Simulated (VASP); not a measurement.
# Ba₂CuP₂O₈: which moments are parallel?

Ba₂CuP₂O₈, monoclinic, space group C2/m (No. 12). Collinear spins, PBE+U in VASP. Arrows show the moments; their direction in space is only a way to draw them. Other atoms are drawn small. Thin lines mark a cell that repeats in the calculation.

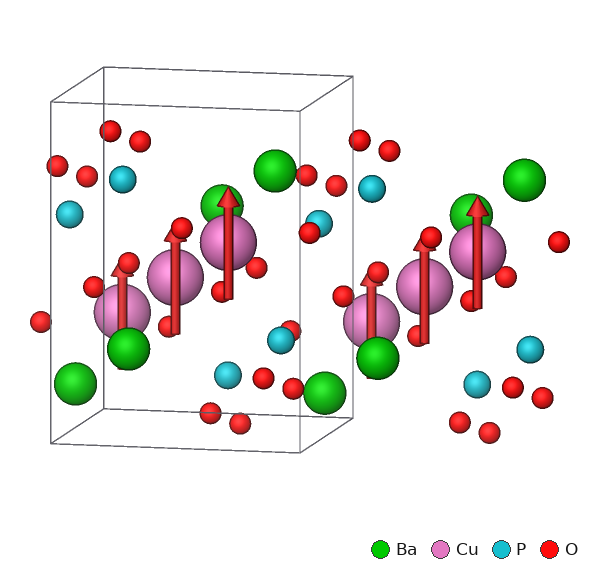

The Cu atoms carry 0.73 μB each, as VASP attributes them to the atoms. The cell that ran holds one such atom, so the moments of all Cu atoms are parallel by construction. Whether this order is the lowest in energy takes runs of other orders to tell.

Measured cost: 2.6 min on 4 MPI ranks of Intel Xeon 6975P-C (Granite Rapids), shared host (VASP, SCF, PBE+U, spin-polarised, Ba2CuP2O8, 13 atoms, k-mesh 6×6×4, cutoff 480 eV).
